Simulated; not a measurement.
**Trans-NiH2(AsH3)2 (NiAs2H8): a spread of methods and bases**

How do the results and run time of trans-NiH2(AsH3)2 (NiAs2H8) respond when the settings are drawn wide?

Computed with an electronic-structure code, Gaussian basis. Level: the settings change from run to run.

**1. The relaxed structure**

The structure was relaxed beforehand with PBE0-D4/def2-SVP.

11 atoms, charge 0, spin multiplicity 1.

Atoms are counted from 1 here; the program's logs count them from 0.

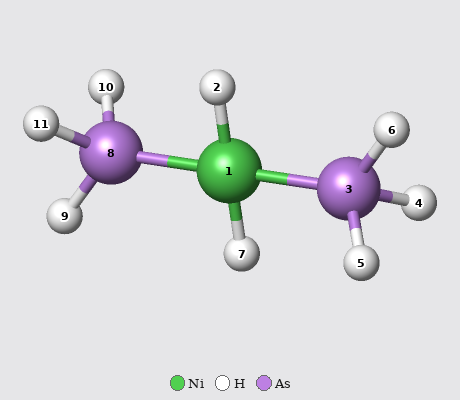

The geometry (nickel green, hydrogen white, arsenic purple); atoms are numbered from 1 in the order of the file.

**2. rPW86-PBE/def2-SVP**

This run has atoms shaken by 0.15 Å.

in.yaml

```yaml
crystal:
  periodic: [false, false, false]
  atoms:
    - {symbol: Ni, position_ang: [-0.098740, -0.097271, 0.074221]}
    - {symbol: H, position_ang: [1.610822, -0.324265, 0.430334]}
    - {symbol: As, position_ang: [-0.054010, 2.123795, 0.094453]}
    - {symbol: H, position_ang: [-0.988552, 2.906627, 0.712584]}
    - {symbol: H, position_ang: [-0.099848, 2.878614, -1.301232]}
    - {symbol: H, position_ang: [1.148307, 3.195687, 0.345639]}
    - {symbol: H, position_ang: [-1.293341, 0.216301, -0.682220]}
    - {symbol: As, position_ang: [0.051166, -2.307874, 0.015803]}
    - {symbol: H, position_ang: [-1.253126, -2.962793, -0.736977]}
    - {symbol: H, position_ang: [0.352335, -2.752906, 1.354358]}
    - {symbol: H, position_ang: [1.222355, -2.906620, -0.758861]}
basis:
  gaussian: {orbitals: def2-SVP}
hamiltonian: {xc: {name: rPW86-PBE}}
scf: {omitted_lower_state_checks: [starts]}
output: {forces: true}
```

Started as:

```
> dft run in.yaml --threads 4 --pin off --events-out ev --progress --plain --max-ram 3916MiB
```

The log of the run, shortened:

```text
Functional definition: rPW86-PBE
  name "rPW86-PBE"
  cite "Murray, Lee & Langreth, J. Chem. Theory Comput. 5, 2754 (2009) doi:10.1021/ct900365q"
  cite "Perdew, Burke & Ernzerhof, Phys. Rev. Lett. 77, 3865 (1996) doi:10.1103/PhysRevLett.77.3865"
  parent pbe
[...]
1582 factors; their error is unknown
[...]
mean field -162899.95632605 eV, -5986.4629774260 hartree, gradient 1.6e-5 eV, S^2 0.000000; 0 other end points of the search recorded, 0 dependent functions left out
[...]
reference -162899.95646982 eV, -5986.4629827095 hartree; 51, 51 occupied and 84, 84 virtual orbitals, 1582 factors
Total energy: -162899.95646982 eV, -5986.4629827095 hartree
Atom 0 at    -0.098740    -0.097271     0.074221 Å, force     2.958840     0.312837     0.009826 eV/Å
Atom 1 at     1.610822    -0.324265     0.430334 Å, force    -1.443531     0.105504     0.123070 eV/Å
Atom 2 at    -0.054010     2.123795     0.094453 Å, force     4.050935    -0.612895    -2.678250 eV/Å
Atom 3 at    -0.988552     2.906627     0.712584 Å, force    -3.023378     2.281481     1.866351 eV/Å
Atom 4 at    -0.099848     2.878614    -1.301232 Å, force    -0.448460    -0.675775     0.445799 eV/Å
Atom 5 at     1.148307     3.195687     0.345639 Å, force    -0.549575    -0.981070     0.395388 eV/Å
Atom 6 at    -1.293341     0.216301    -0.682220 Å, force    -1.108084    -0.252270    -0.074348 eV/Å
Atom 7 at     0.051166    -2.307874     0.015803 Å, force    -1.383223     1.679745    -2.640626 eV/Å
Atom 8 at    -1.253126    -2.962793    -0.736977 Å, force     1.202655    -0.387624     1.037418 eV/Å
Atom 9 at     0.352335    -2.752906     1.354358 Å, force    -0.069640    -1.279304     1.499489 eV/Å
Atom 10 at     1.222355    -2.906620    -0.758861 Å, force    -0.186538    -0.190631     0.015883 eV/Å
Dipole moment:    -0.118664    -0.225119     0.108524 e Å
Checks for a lower state left out: starts
```

It took 5.5 s on 4 threads of Arm Neoverse V1, shared host.

Largest force 4.895 eV/Å, dipole 1.33 D.

**3. r2SCAN50/def2-mTZVPP**

Set apart from the defaults: atoms shaken by 0.03 Å, a grid of angular degree 47, a point charge of -1.00 e beside it, D3(BJ) dispersion.

in.yaml

```yaml
crystal:
  periodic: [false, false, false]
  atoms:
    - {symbol: Ni, position_ang: [0.022171, -0.043240, -0.066887]}
    - {symbol: H, position_ang: [1.435302, -0.155961, 0.525004]}
    - {symbol: As, position_ang: [0.002748, 2.162253, 0.005143]}
    - {symbol: H, position_ang: [-0.969424, 2.874509, 0.961723]}
    - {symbol: H, position_ang: [-0.393206, 2.904420, -1.207765]}
    - {symbol: H, position_ang: [1.235025, 3.162118, 0.367872]}
    - {symbol: H, position_ang: [-1.436148, 0.120593, -0.559865]}
    - {symbol: As, position_ang: [0.000363, -2.138920, -0.038735]}
    - {symbol: H, position_ang: [-1.075500, -3.028844, -0.605556]}
    - {symbol: H, position_ang: [0.095919, -2.930355, 1.346270]}
    - {symbol: H, position_ang: [1.112445, -3.007940, -0.775430]}
basis:
  gaussian: {orbitals: def2-mTZVPP, final_grid: {core_spheres: 20, valence_spheres: 16, degree: 47}, point_charges: [{charge: -1.00, position_ang: [6.338, 0.582, -0.942]}]}
hamiltonian: {xc: {name: r2SCAN50}, dispersion: d3bj}
```

Launched as before.

The log of the run, shortened:

```text
Warning: the engine holds no damping parameters fitted to this dispersion correction and functional, so the run takes those fitted to r2scan50 beside the three-body term, which d3bj leaves out (hamiltonian.dispersion, under Limitations)
Functional definition: r2SCAN50
  name "r2SCAN50"
  cite "Bursch, Neugebauer, Ehlert & Grimme, J. Chem. Phys. 156, 134105 (2022) doi:10.1063/5.0086040"
  cite "Furness, Kaplan, Ning, Perdew & Sun, J. Phys. Chem. Lett. 11, 8208 (2020) doi:10.1021/acs.jpclett.0c02405"
  cite "Furness, Kaplan, Ning, Perdew & Sun, J. Phys. Chem. Lett. 11, 9248 (2020) doi:10.1021/acs.jpclett.0c03077"
  parent r2scan
[...]
1484 factors; integrals over basis functions are off by at most 1.3e-3 eV
[...]
mean field -162848.88530895 eV, -5984.5861521648 hartree, gradient 3.2e-5 eV, S^2 0.000000; 0 other end points of the search recorded, 0 dependent functions left out
reference -162848.88531685 eV, -5984.5861524552 hartree; 51, 51 occupied and 94, 94 virtual orbitals, 1484 factors
Total energy: -162848.99284077 eV, -5984.5901038864 hartree
```

Wall time 7 s (4 threads of Arm Neoverse V1, shared host).

**4. BHLYP/def2-SVP**

Set apart from the defaults: D3(BJ) dispersion.

in.yaml

```yaml
crystal:
  periodic: [false, false, false]
  atoms:
    - {symbol: Ni, position_ang: [0.020947, 0.000273, -0.025887]}
    - {symbol: H, position_ang: [1.443063, -0.139482, 0.468646]}
    - {symbol: As, position_ang: [0.025887, 2.195275, 0.022902]}
    - {symbol: H, position_ang: [-0.994598, 2.871684, 0.912531]}
    - {symbol: H, position_ang: [-0.332576, 2.932740, -1.249024]}
    - {symbol: H, position_ang: [1.204129, 3.071646, 0.408684]}
    - {symbol: H, position_ang: [-1.406560, 0.141021, -0.506369]}
    - {symbol: As, position_ang: [-0.016649, -2.195000, -0.041325]}
    - {symbol: H, position_ang: [-1.142933, -3.051705, -0.590566]}
    - {symbol: H, position_ang: [0.083052, -2.878823, 1.305327]}
    - {symbol: H, position_ang: [1.116249, -2.947629, -0.704918]}
basis:
  gaussian: {orbitals: def2-SVP}
hamiltonian: {xc: {name: BHLYP}, dispersion: d3bj}
scf: {omitted_lower_state_checks: [starts]}
```

Same command.

The log of the run, shortened:

```text
Functional definition: BHLYP
  name "BHLYP"
  cite "Becke, J. Chem. Phys. 98, 1372 (1993) doi:10.1063/1.464304"
  cite "Becke, Phys. Rev. A 38, 3098 (1988) doi:10.1103/PhysRevA.38.3098"
  cite "Lee, Yang & Parr, Phys. Rev. B 37, 785 (1988) doi:10.1103/PhysRevB.37.785"
[...]
1376 factors; integrals over basis functions are off by at most 1.2e-3 eV
[...]
mean field -162831.02539408 eV, -5983.9298123992 hartree, gradient 7.3e-5 eV, S^2 0.000000; 0 other end points of the search recorded, 0 dependent functions left out
reference -162831.02559893 eV, -5983.9298199274 hartree; 51, 51 occupied and 84, 84 virtual orbitals, 1376 factors
Total energy: -162831.47270656 eV, -5983.9462508297 hartree
Checks for a lower state left out: starts
```

Wall time 3.5 s (4 threads of Arm Neoverse V1, shared host).

**5. The runs in one table**

```csv
level,charge,multiplicity,geometry,functions,energy (eV),time
rPW86-PBE/def2-SVP,0,1,shaken,135,-162899.956,5.5 s
r2SCAN50/def2-mTZVPP,0,1,"shaken, point charge",145,-162848.993,7 s
BHLYP/def2-SVP,0,1,relaxed,135,-162831.473,3.5 s
```

**6. What came out**

| quantity | value |
| --- | --- |
| runs | 3 |
| quickest | BHLYP/def2-SVP, 3.5 s |
| slowest | r2SCAN50/def2-mTZVPP, 7 s |

The runs differ in state or geometry as well as level, so their energies can't be set against each other. r2SCAN50/def2-mTZVPP took 2 times as long as BHLYP/def2-SVP. The jobs differ in tasks and options as well as level.
